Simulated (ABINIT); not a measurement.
**PbI2 (P-3m1): G0W0 in ABINIT against the wavefunction cutoff in GW**

Aim: move the wavefunction cutoff in GW of a G0W0 run on PbI2 (P-3m1) over a wide range.

Method: PBE and many-body steps on it, plane waves, in ABINIT 10.8.3.

## Step 1: Set-up

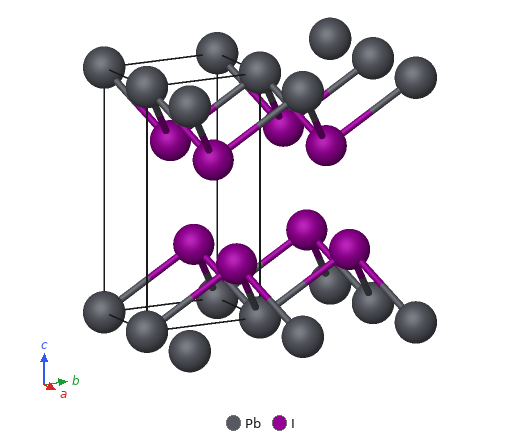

The cell as given, slightly off an axis (lead dark grey, iodine purple). 2×2×1 cells are drawn. Bonds to atoms that aren't drawn are left out. Some periodic images of atoms are drawn too.

The cell and positions come from the Crystallography Open Database and are kept as given unless a step says otherwise. Spin-orbit coupling is left out unless a step names it.

## Step 2: Screening, 3×3×2 mesh, 108 bands, screening to 130.6 eV

This step: ABINIT 10.8.3; RPA screening on PBE, plane waves, norm-conserving pseudopotentials.

The RPA dielectric matrix is built and inverted for each q.

The input, run.abi:

```
acell 3*1.0 Angstrom
rprim 
  4.554999999978 0.000000000005 0.000000000000
  -2.277499999993 3.944745714217 0.000000000000
  0.000000000000 0.000000000000 6.977000000000
ntypat 2
znucl 82 53
natom 3
typat 1 2 2
xred 
  0.000000000000 0.000000000000 0.000000000000
  0.333333333333 0.666666666667 0.265000000000
  0.666666666667 0.333333333333 0.735000000000
pp_dirpath "pseudos"
pseudos "Pb.upf, I.upf"
ecut 31
ngkpt 3 3 2
nshiftk 1
shiftk 0 0 0
kptopt 1
chksymbreak 0
istwfk *1
occopt 1
irdwfk 1
optdriver 3
nband 108
ecuteps 4.8
inclvkb 2
awtr 1
symchi 1
ecutwfn 9.3
indata_prefix "in"
outdata_prefix "out"
tmpdata_prefix "tmp"
```

Launch:

```bash
$ OMP_NUM_THREADS=1 mpirun -n 4 abinit run.abi > log
```

The program printed:

```text
.Version 10.8.3 of ABINIT. v10.8.2 released Aug 2026.

 Symmetries : space group P-3 m 1 (#164); Bravais hP (primitive hexag.)
[... echo of the input left out ...]
== DATASET  1 ==================================================================
-   mpi_nproc: 4, omp_nthreads: 1 (-1 if OMP is not activated)

--- !DatasetInfo
iteration_state: {dtset: 1, }
dimensions: {natom: 3, nkpt: 6, mband: 108, nsppol: 1, nspinor: 1, nspden: 1, mpw: 1160, }
cutoff_energies: {ecut:   9.3, pawecutdg:  -1.0, }
electrons: {nelect:   2.80000000E+01, charge:   0.00000000E+00, occopt:   1.00000000E+00, tsmear:   1.00000000E-02, }

 SCREENING: Calculation of the susceptibility and dielectric matrices

 Based on a program developped by R.W. Godby, V. Olevano, G. Onida, and L. Reining.
 Incorporated in ABINIT by V. Olevano, G.-M. Rignanese, and M. Torrent.
.Using double precision arithmetic ; gwpc =  8

[... cell and pseudopotentials left out ...]
--------------------------------------------------------------------------------

 ==== K-mesh for the wavefunctions ====
 Number of points in the irreducible wedge :     6
[... list of points left out ...]
 Together with 12 symmetry operations and time-reversal symmetry
 yields    18 points in the full Brillouin Zone.

 ==== Q-mesh for the screening function ====
 Number of points in the irreducible wedge :     6
[... list of points left out ...]
 Together with 12 symmetry operations and time-reversal symmetry
 yields    18 points in the full Brillouin Zone.

 setmesh: FFT mesh size selected  =    18x   18x   32
          total number of points  =        10368

 vcoul_init : cutoff-mode = AUXILIARY_FUNCTION
 q-points for optical limit:   1
     1)      0.000010    0.000020    0.000030

- screening: taking advantage of time-reversal symmetry
- Maximum band index for partially occupied states nbvw = 14
- Remaining bands to be divided among processors   nbcw = 94
- Number of bands treated by each node ~23

 Number of electrons calculated from density =   27.7112; Expected =   28.0000
 average of density, n =  0.032755
 r_s =    1.9388
 omega_plasma =   17.4581 [eV]

 calculating chi0 at frequencies [eV] :
  1    0.000000E+00    0.000000E+00
  2    0.000000E+00    1.745810E+01

--------------------------------------------------------------------------------
  q-point number  1        q = ( 0.000000, 0.000000, 0.000000) [r.l.u.]
--------------------------------------------------------------------------------
[... chi0 elements left out ...]
 For q-point:  0.000010 0.000020 0.000030
  dielectric constant =   6.1343
  dielectric constant without local fields =   7.6712

  Average fulfillment of the sum rule on Im[epsilon] for q-point    1 :     82.66  [%]
[... wings left out ...]
  q-point number  2        q = ( 0.333333, 0.000000, 0.000000) [r.l.u.]
--------------------------------------------------------------------------------
[... chi0 elements left out ...]
  Average fulfillment of the sum rule on Im[epsilon] for q-point    2 :     92.17  [%]

 [... 4 further q-points ...]
```

Elapsed: 16 s, on 4 MPI ranks of Arm Neoverse V1, shared host; peak memory 0.43 GiB; 62 s of CPU time.

This step gave:

| Quantity | Value |
| --- | --- |
| ε∞ with local fields, on this mesh, along the program's q direction | 6.134 |
| the same without local fields | 7.671 |
| plasma frequency | 17.46 eV |
| plane waves in the screening matrix | 439 |

Local fields lower ε∞ by 20 %. On a Γ-centred mesh this coarse the value itself is usually too large, while a short band sum pulls it down.

## Step 3: 9.3 Ha

This step: G0W0 on PBE, plane waves, norm-conserving pseudopotentials.

run.abi, as its differences from that of step 2:

```diff
@@ -24,8 +24,17 @@
 irdwfk 1
-optdriver 3
+optdriver 4
 nband 108
+gwcalctyp 0
+ecutsigx 9.3
+symsigma 1
+nkptgw 2
+kptgw 
+  0.0000000000 0.0000000000 0.5000000000
+  0.0000000000 0.0000000000 0.0000000000
+bdgw 
+  12 17
+  12 17
 ecuteps 4.8
-inclvkb 2
-awtr 1
-symchi 1
+irdscr 1
+ppmodel 1
 ecutwfn 9.3
```

The program printed:

```text
.Version 10.8.3 of ABINIT. v10.8.2 released Aug 2026.

 Symmetries : space group P-3 m 1 (#164); Bravais hP (primitive hexag.)
[... echo of the input left out ...]
== DATASET  1 ==================================================================
-   mpi_nproc: 4, omp_nthreads: 1 (-1 if OMP is not activated)

--- !DatasetInfo
iteration_state: {dtset: 1, }
dimensions: {natom: 3, nkpt: 6, mband: 108, nsppol: 1, nspinor: 1, nspden: 1, mpw: 1160, }
cutoff_energies: {ecut:   9.3, pawecutdg:  -1.0, }
electrons: {nelect:   2.80000000E+01, charge:   0.00000000E+00, occopt:   1.00000000E+00, tsmear:   1.00000000E-02, }

 SIGMA: Calculation of the GW corrections

 Based on a program developped by R.W. Godby, V. Olevano, G. Onida, and L. Reining.
 Incorporated in ABINIT by V. Olevano, G.-M. Rignanese, and M. Torrent.
.Using double precision arithmetic ; gwpc =  8

[... cell and pseudopotentials left out ...]
--------------------------------------------------------------------------------

 ==== K-mesh for the wavefunctions ====
 Number of points in the irreducible wedge :     6
[... list of points left out ...]
 Together with 12 symmetry operations and time-reversal symmetry
 yields    18 points in the full Brillouin Zone.

 ==== Q-mesh for screening function ====
 Number of points in the irreducible wedge :     6
[... list of points left out ...]
 Together with 12 symmetry operations and time-reversal symmetry
 yields    18 points in the full Brillouin Zone.

 vcoul_init : cutoff-mode = AUXILIARY_FUNCTION
 q-points for optical limit:   1
     1)      0.000010    0.000020    0.000030
 setmesh: FFT mesh size selected  =    24x   24x   40
          total number of points  =        23040

 Number of electrons calculated from density =   27.7112; Expected =   28.0000
 average of density, n =  0.032755
 r_s =    1.9388
 omega_plasma =   17.4581 [eV]

 === KS Band Gaps ===
  >>>> For spin  1
   Minimum direct gap =   2.2206 [eV], located at k-point      :   0.0000  0.0000  0.5000
   Fundamental gap    =   2.2206 [eV], Top of valence bands at :   0.0000  0.0000  0.5000
                                       Bottom of conduction at :   0.0000  0.0000  0.5000
 SIGMA fundamental parameters:
 PLASMON POLE MODEL  1
 number of plane-waves for SigmaX                 1129
 number of plane-waves for SigmaC and W            439
 number of plane-waves for wavefunctions          1129
 number of bands                                   108
 number of independent spin polarizations            1
 number of spinorial components                      1
 number of k-points in IBZ                           6
 number of q-points in IBZ                           6
 number of symmetry operations                      12
 number of k-points in BZ                           18
 number of q-points in BZ                           18
 number of frequencies for dSigma/dE                 9
 frequency step for dSigma/dE [eV]                0.25
 number of omega for Sigma on real axis              0
 max omega for Sigma on real axis  [eV]           0.00
 zcut for avoiding poles [eV]                     0.10

 EPSILON^-1 parameters (SCR file):
 dimension of the eps^-1 matrix on file            439
 dimension of the eps^-1 matrix used               439
 number of plane-waves for wavefunctions          1129
 number of bands                                   108
 number of q-points in IBZ                           6
 number of frequencies                               2
 number of real frequencies                          1
 number of imag frequencies                          1

 matrix elements of self-energy operator (all in [eV])

 Perturbative Calculation

--- !SelfEnergy_ee
iteration_state: {dtset: 1, }
kpoint     : [   0.000,    0.000,    0.500, ]
spin       : 1
KS_gap     :    2.221
QP_gap     :    2.801
Delta_QP_KS:    0.581
data: !SigmaeeData |
     Band     E0 <VxcDFT>   SigX SigC(E0)      Z dSigC/dE  Sig(E)    E-E0       E
       12   0.543 -11.429 -13.973   2.080   0.780  -0.283 -11.791  -0.363   0.181
       13   0.543 -11.429 -13.973   2.080   0.780  -0.283 -11.791  -0.363   0.181
       14   1.299 -11.849 -13.774   1.494   0.788  -0.269 -12.189  -0.339   0.960
       15   3.520  -8.927  -5.818  -2.811   0.811  -0.233  -8.685   0.242   3.762
       16   4.474  -9.993  -6.972  -2.669   0.804  -0.244  -9.710   0.283   4.756
       17   4.474  -9.993  -6.972  -2.669   0.804  -0.244  -9.710   0.283   4.756

--- !SelfEnergy_ee
iteration_state: {dtset: 1, }
kpoint     : [   0.000,    0.000,    0.000, ]
spin       : 1
KS_gap     :    3.170
QP_gap     :    3.850
Delta_QP_KS:    0.680
data: !SigmaeeData |
     Band     E0 <VxcDFT>   SigX SigC(E0)      Z dSigC/dE  Sig(E)    E-E0       E
[...]
15   3.762  -9.095  -5.939  -2.801   0.808  -0.238  -8.809   0.286   4.048
       16   4.664 -10.182  -7.087  -2.707   0.802  -0.248  -9.871   0.310   4.974
       17   4.664 -10.182  -7.087  -2.707   0.802  -0.248  -9.871   0.310   4.974

== END DATASET(S) ==============================================================
================================================================================

 -outvars: echo values of variables after computation  --------
           etotal      0.0000000000E+00
            nband         108
             nkpt           6
          spgroup         164
 [... the other variables as echoed above ...]

 Calculation completed.
```

Elapsed: 20 s, on 4 MPI ranks; peak memory 0.65 GiB; 78 s of CPU time.

Numbers from this step:

- G0W0 gap on the points computed: 2.802 eV
- starting gap on the mesh: 2.221 eV
- k of the valence top: 0, 0, 0.5
- k of the conduction bottom: 0, 0, 0.5
- Z at the valence top: 0.788
- Z at the conduction bottom: 0.811
- least direct G0W0 gap on the computed points: 2.802 eV

## Step 4: Screening, 3×3×2 mesh, 108 bands, screening to 130.6 eV

This step: RPA screening on PBE, plane waves, norm-conserving pseudopotentials.

run.abi, as its differences from that of step 3:

```diff
@@ -24,18 +24,9 @@
 irdwfk 1
-optdriver 4
+optdriver 3
 nband 108
-gwcalctyp 0
-ecutsigx 9.3
-symsigma 1
-nkptgw 2
-kptgw 
-  0.0000000000 0.0000000000 0.5000000000
-  0.0000000000 0.0000000000 0.0000000000
-bdgw 
-  12 17
-  12 17
 ecuteps 4.8
-irdscr 1
-ppmodel 1
-ecutwfn 9.3
+inclvkb 2
+awtr 1
+symchi 1
+ecutwfn 15.5
 indata_prefix "in"
```

The program printed:

```text
.Version 10.8.3 of ABINIT. v10.8.2 released Aug 2026.

 Symmetries : space group P-3 m 1 (#164); Bravais hP (primitive hexag.)
[... echo of the input left out ...]
== DATASET  1 ==================================================================
-   mpi_nproc: 4, omp_nthreads: 1 (-1 if OMP is not activated)

--- !DatasetInfo
iteration_state: {dtset: 1, }
dimensions: {natom: 3, nkpt: 6, mband: 108, nsppol: 1, nspinor: 1, nspden: 1, mpw: 2484, }
cutoff_energies: {ecut:  15.5, pawecutdg:  -1.0, }
electrons: {nelect:   2.80000000E+01, charge:   0.00000000E+00, occopt:   1.00000000E+00, tsmear:   1.00000000E-02, }

 SCREENING: Calculation of the susceptibility and dielectric matrices

 Based on a program developped by R.W. Godby, V. Olevano, G. Onida, and L. Reining.
 Incorporated in ABINIT by V. Olevano, G.-M. Rignanese, and M. Torrent.
.Using double precision arithmetic ; gwpc =  8

[... cell and pseudopotentials left out ...]
--------------------------------------------------------------------------------

 ==== K-mesh for the wavefunctions ====
 Number of points in the irreducible wedge :     6
[... list of points left out ...]
 Together with 12 symmetry operations and time-reversal symmetry
 yields    18 points in the full Brillouin Zone.

 ==== Q-mesh for the screening function ====
 Number of points in the irreducible wedge :     6
[... list of points left out ...]
 Together with 12 symmetry operations and time-reversal symmetry
 yields    18 points in the full Brillouin Zone.

 setmesh: FFT mesh size selected  =    24x   24x   40
          total number of points  =        23040

 vcoul_init : cutoff-mode = AUXILIARY_FUNCTION
 q-points for optical limit:   1
     1)      0.000010    0.000020    0.000030

- screening: taking advantage of time-reversal symmetry
- Maximum band index for partially occupied states nbvw = 14
- Remaining bands to be divided among processors   nbcw = 94
- Number of bands treated by each node ~23

 Number of electrons calculated from density =   27.9889; Expected =   28.0000
 average of density, n =  0.033084
 r_s =    1.9324
 omega_plasma =   17.5453 [eV]

 calculating chi0 at frequencies [eV] :
  1    0.000000E+00    0.000000E+00
  2    0.000000E+00    1.754534E+01

--------------------------------------------------------------------------------
  q-point number  1        q = ( 0.000000, 0.000000, 0.000000) [r.l.u.]
--------------------------------------------------------------------------------
[... chi0 elements left out ...]
 For q-point:  0.000010 0.000020 0.000030
  dielectric constant =   6.1301
  dielectric constant without local fields =   7.6660

  Average fulfillment of the sum rule on Im[epsilon] for q-point    1 :     82.59  [%]
[... wings left out ...]
  q-point number  2        q = ( 0.333333, 0.000000, 0.000000) [r.l.u.]
--------------------------------------------------------------------------------
[... chi0 elements left out ...]
  Average fulfillment of the sum rule on Im[epsilon] for q-point    2 :     91.79  [%]

 [... 4 further q-points ...]
```

It took 22 s on 4 MPI ranks; peak memory 0.65 GiB.

Numbers from this step:

```
ε∞ with local fields, on this mesh, along the program's q direction : 6.130
the same without local fields                                       : 7.666
plasma frequency                                                    : 17.55 eV
plane waves in the screening matrix                                 : 439
```

## Step 5: 15.5 Ha

The self-energy is evaluated for the states that the input lists, and the levels follow from it, in one-shot runs by the linearised quasiparticle equation.

This step: G0W0 on PBE, plane waves, norm-conserving pseudopotentials.

run.abi, as its differences from that of step 4:

```diff
@@ -24,8 +24,17 @@
 irdwfk 1
-optdriver 3
+optdriver 4
 nband 108
+gwcalctyp 0
+ecutsigx 15.5
+symsigma 1
+nkptgw 2
+kptgw 
+  0.0000000000 0.0000000000 0.5000000000
+  0.0000000000 0.0000000000 0.0000000000
+bdgw 
+  12 17
+  12 17
 ecuteps 4.8
-inclvkb 2
-awtr 1
-symchi 1
+irdscr 1
+ppmodel 1
 ecutwfn 15.5
```

The program printed:

```text
.Version 10.8.3 of ABINIT. v10.8.2 released Aug 2026.

 Symmetries : space group P-3 m 1 (#164); Bravais hP (primitive hexag.)
[... echo of the input left out ...]
== DATASET  1 ==================================================================
-   mpi_nproc: 4, omp_nthreads: 1 (-1 if OMP is not activated)

--- !DatasetInfo
iteration_state: {dtset: 1, }
dimensions: {natom: 3, nkpt: 6, mband: 108, nsppol: 1, nspinor: 1, nspden: 1, mpw: 2484, }
cutoff_energies: {ecut:  15.5, pawecutdg:  -1.0, }
electrons: {nelect:   2.80000000E+01, charge:   0.00000000E+00, occopt:   1.00000000E+00, tsmear:   1.00000000E-02, }

 SIGMA: Calculation of the GW corrections

 Based on a program developped by R.W. Godby, V. Olevano, G. Onida, and L. Reining.
 Incorporated in ABINIT by V. Olevano, G.-M. Rignanese, and M. Torrent.
.Using double precision arithmetic ; gwpc =  8

[... cell and pseudopotentials left out ...]
--------------------------------------------------------------------------------

 ==== K-mesh for the wavefunctions ====
 Number of points in the irreducible wedge :     6
[... list of points left out ...]
 Together with 12 symmetry operations and time-reversal symmetry
 yields    18 points in the full Brillouin Zone.

 ==== Q-mesh for screening function ====
 Number of points in the irreducible wedge :     6
[... list of points left out ...]
 Together with 12 symmetry operations and time-reversal symmetry
 yields    18 points in the full Brillouin Zone.

 vcoul_init : cutoff-mode = AUXILIARY_FUNCTION
 q-points for optical limit:   1
     1)      0.000010    0.000020    0.000030
 setmesh: FFT mesh size selected  =    27x   27x   48
          total number of points  =        34992

 Number of electrons calculated from density =   27.9889; Expected =   28.0000
[...]
number of omega for Sigma on real axis              0
 max omega for Sigma on real axis  [eV]           0.00
 zcut for avoiding poles [eV]                     0.10

 EPSILON^-1 parameters (SCR file):
 dimension of the eps^-1 matrix on file            439
 dimension of the eps^-1 matrix used               439
 number of plane-waves for wavefunctions          2453
 number of bands                                   108
 number of q-points in IBZ                           6
 number of frequencies                               2
 number of real frequencies                          1
 number of imag frequencies                          1

 matrix elements of self-energy operator (all in [eV])

 Perturbative Calculation

--- !SelfEnergy_ee
iteration_state: {dtset: 1, }
kpoint     : [   0.000,    0.000,    0.500, ]
spin       : 1
KS_gap     :    2.221
QP_gap     :    2.799
Delta_QP_KS:    0.578
data: !SigmaeeData |
     Band     E0 <VxcDFT>   SigX SigC(E0)      Z dSigC/dE  Sig(E)    E-E0       E
       12   0.543 -11.450 -14.013   2.082   0.779  -0.283 -11.825  -0.375   0.168
       13   0.543 -11.450 -14.013   2.082   0.779  -0.283 -11.825  -0.375   0.168
       14   1.299 -11.856 -13.769   1.493   0.788  -0.270 -12.187  -0.331   0.968
[...]
--- !SelfEnergy_ee
iteration_state: {dtset: 1, }
kpoint     : [   0.000,    0.000,    0.000, ]
spin       : 1
KS_gap     :    3.170
QP_gap     :    3.860
Delta_QP_KS:    0.690
data: !SigmaeeData |
     Band     E0 <VxcDFT>   SigX SigC(E0)      Z dSigC/dE  Sig(E)    E-E0       E
[...]
16   4.664 -10.190  -7.064  -2.716   0.802  -0.247  -9.862   0.328   4.992
       17   4.664 -10.190  -7.064  -2.716   0.802  -0.247  -9.862   0.328   4.992

== END DATASET(S) ==============================================================
================================================================================

 -outvars: echo values of variables after computation  --------
           etotal      0.0000000000E+00
            nband         108
             nkpt           6
          spgroup         164
 [... the other variables as echoed above ...]

 Calculation completed.
```

Elapsed: 20 s, on 4 MPI ranks; peak memory 0.82 GiB.

Numbers from this step:

* G0W0 gap on the points computed: 2.799 eV
* starting gap on the mesh: 2.221 eV
* k of the valence top: 0, 0, 0.5
* k of the conduction bottom: 0, 0, 0.5
* Z at the valence top: 0.788
* Z at the conduction bottom: 0.811
* least direct G0W0 gap on the computed points: 2.799 eV

The gap on the mesh goes from 2.22 eV to 2.80 eV, a correction of +0.58 eV.

[end of part 1 of 2]

[Paths, hosts, dates, memory and timing lines, banners, echoed tables and standing remarks are left out of the program output.]

[Logs are printed without paths, hosts, clocks, repeated set-up lines and the standing remarks that a program may print on its own settings, such as how far it seeks lower states.]

[Runs of the session that timed out or met a known fault of the program may be left out.]

[Hosts, paths, dates, database ids (printed as entryN), source tags and the programs' standing remarks are cut or masked in the printed files.]

[G0W0 gaps are taken among the corrected bands and points alone; a level outside them can change the order at an edge.]

[Where the unnamed code stands beside ABINIT at settings called matched, ABINIT's density can come from a denser mesh and the files from another edition; pairs whose starting gaps differed by over 0.03 eV were left out, so agreement reads better than it is.]
